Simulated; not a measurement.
Consider Si₆Cl (slab).

```yaml
crystal:
  lattice:
    - [7.73507, 0.00000, 0.00000]
    - [0.00000, 5.46952, 0.00000]
    - [0.00000, 0.00000, 21.72384]
  atoms:
    - { symbol: Si, position: [0.25000, 0.00000, 0.18413] }
    - { symbol: Si, position: [0.75000, 0.00000, 0.18413] }
    - { symbol: Si, position: [0.00000, 0.25000, 0.18413] }
    - { symbol: Si, position: [0.50000, 0.25000, 0.18413] }
    - { symbol: Si, position: [0.00000, 0.50244, 0.27104] }
    - { symbol: Si, position: [0.50000, 0.50244, 0.27104] }
    - { symbol: Si, position: [0.25000, 0.74756, 0.27104] }
    - { symbol: Si, position: [0.75000, 0.74756, 0.27104] }
    - { symbol: Si, position: [0.25000, 0.00986, 0.35555] }
    - { symbol: Si, position: [0.75000, 0.00986, 0.35555] }
    - { symbol: Si, position: [0.00000, 0.24014, 0.35555] }
    - { symbol: Si, position: [0.50000, 0.24014, 0.35555] }
    - { symbol: Cl, position: [0.00000, 0.75253, 0.45129] }
    - { symbol: Cl, position: [0.00000, 0.26720, 0.45129] }
```

A point of a scan over the structure, not its minimum; not relaxed (largest force 0.9 eV/Å); PAW files of the earlier set (soft_1).

Method: DFT PBE, scalar-relativistic, plane waves, PAW.

Q: Predict the valence pseudo-density and electron localisation function between the atoms.

A: Si–Si (2.31 Å): ρ at the midpoint is about 0.58 e/Å³; the ELF peaks at about 0.95 between the atoms.
Si–Si (2.37 Å): ρ is about 0.54 e/Å³ halfway; the ELF peaks at about 0.95 between the atoms.

Q: Metal or insulator at this level of theory?

A: It is metallic or semimetallic at this level of theory: no gap opens.

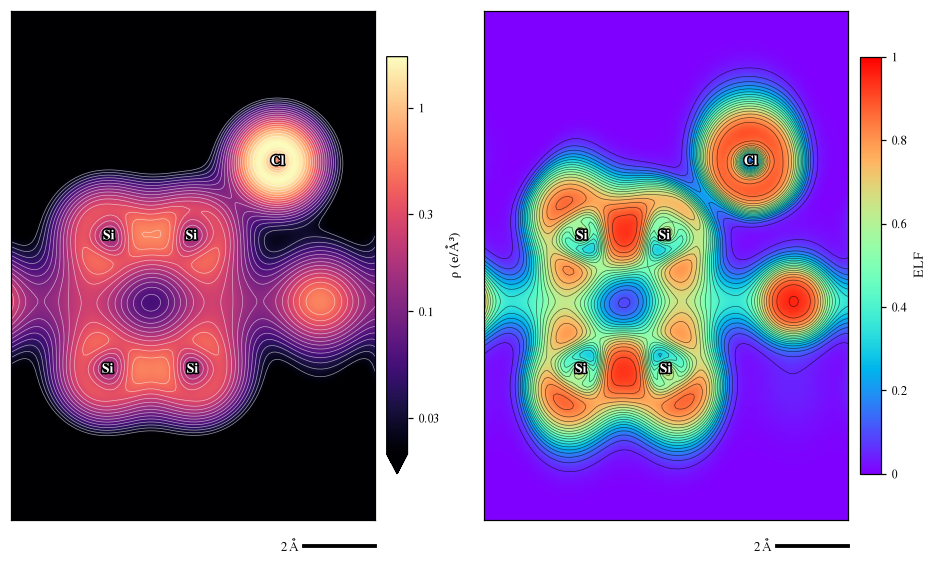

Computed valence pseudo-density and electron localisation function on the (110) plane of the calculation cell, a cut from vacuum to vacuum, in this order. 

Cost: the PBE single point behind this (14 atoms in its input) took 51 s (wall time) on one thread of Arm Neoverse V2, with a peak memory of 0.83 GiB. The command was `dft run input.yaml --threads 1 --pin off --max-ram 3072MiB --backend cpu --events-out ev --progress --plain --runs-dir out`. The host was shared with other jobs. The program was a development build.
